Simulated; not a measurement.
**B₂H+ (singlet): trial inputs and their diagnosis**

2 inputs are run for B₂H+ (singlet) as typed; the log has to tell whether the result can be used and what must change.

Method: the settings change from run to run; program: unnamed code, Gaussian basis.

16 further runs of the same task are left out: 4 for a known fault of the program, 2 that didn't finish, 10 set aside as unsound or not needed.

## Step 1: The system

The geometry is a PBE0/def2-TZVP stationary point (not a proven minimum) of the parent state, kept for this charge and spin.

3 atoms, charge 1, spin multiplicity 1.

Atoms are counted from 1 here; the program's logs count them from 0.

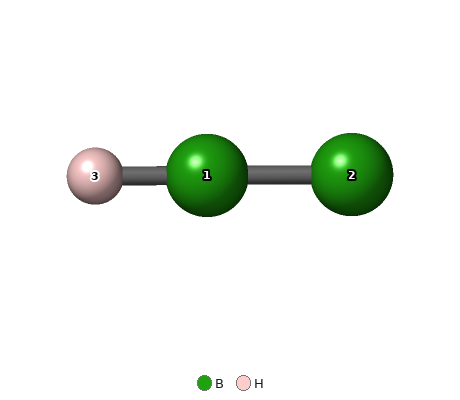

The structure; boron green, hydrogen pink; atoms are numbered from 1 in the order of the file.

## Step 2: Try 1

The input, in.yaml:

```yaml
crystal:
  periodic: [false, false, false]
  atoms:
    - {symbol: B, position_ang: [0.000000, 0.000000, 0.115089]}
    - {symbol: B, position_ang: [0.000000, 0.000000, -1.407623]}
    - {symbol: H, position_ang: [0.000000, 0.000000, 1.292533]}
basis:
  gaussian: {orbitals: def2-SVP}
total_charge: 1
correlation: {active_space: {ras: {orbitals: [3, 0, 28], electrons: 26, max_holes: 2, max_particles: 2}, fixed_orbitals: true}}
```

The run is started by

```console
dft run in.yaml --threads 1 --pin off --events-out ev --progress --plain --max-ram 2393MiB
```

Standard output:

```text
Functional definition: HF
  name "HF"
  cite "Fock, Z. Phys. 61, 126 (1930) doi:10.1007/BF01340294"
  parent pbe
  exchange = exact_x
  correlation = 0
341 factors; integrals over basis functions are off by at most 1.3e-3 eV
mean field evaluation 1: about -1341.7875 eV, gradient 1.0e1 eV
mean field evaluation 2: about -1341.7865 eV, gradient 1.0e1 eV
mean field evaluation 4: about -1342.3020 eV, gradient 5.2e-1 eV
mean field evaluation 8: about -1342.3052 eV, gradient 2.2e-4 eV
mean field evaluation 16: about -1342.3646 eV, gradient 3.3e-2 eV
mean field evaluation 32: about -1341.3174 eV, gradient 7.7e0 eV
mean field evaluation 64: about -1342.0439 eV, gradient 6.9e0 eV
mean field -1342.36438568 eV, -49.3309812864 hartree, gradient 1.6e-6 eV, S^2 0.000000; 11 other end points of the search recorded, 0 dependent functions left out
reference -1342.36438568 eV, -49.3309812864 hartree; 5, 5 occupied and 28, 28 virtual orbitals, 341 factors
Error: 26 electrons in 31 orbitals form no window around the highest filled level of the reference
```

It took 0.74 s on 1 thread of Intel Xeon at 2.50GHz, shared host.

**Diagnosis.** The run stopped with an error. The electron count of the restricted space is wrong. Cure: count the correlated electrons again.

## Step 3: Try 2

The input, in.yaml:

```yaml
crystal:
  periodic: [false, false, false]
  atoms:
    - {symbol: B, position_ang: [0.000000, 0.000000, 0.115089]}
    - {symbol: B, position_ang: [0.000000, 0.000000, -1.407623]}
    - {symbol: H, position_ang: [0.000000, 0.000000, 1.292533]}
basis:
  gaussian: {orbitals: STO-3G, fitting: {mean_field: def2-universal-jkfit}}
total_charge: 1
correlation: {active_space: {window: {electrons: 2, orbitals: 2}, states: [{multiplicity: 1, weights: [1, 1]}], root: 2}}
accuracy: high
```

Launched as before.

Standard output:

```text
Error: the active space averages no state 2, counted from zero
```

It took 0.04 s on 1 thread of Intel Xeon at 2.50GHz, shared host.

What is wrong: The run was refused. The root asked for lies beyond the states averaged. To mend it, average more states or name a lower root.

## Step 4: Summary

| try | level | ended | cause | time |
| --- | --- | --- | --- | --- |
| 1 | CISD/def2-SVP | stopped by an error | the electron count of the restricted space is wrong | 0.74 s |
| 2 | CASSCF(2,2)/STO-3G | refused | the root asked for lies beyond the states averaged | 0.04 s |

1 stopped by an error, 1 refused.
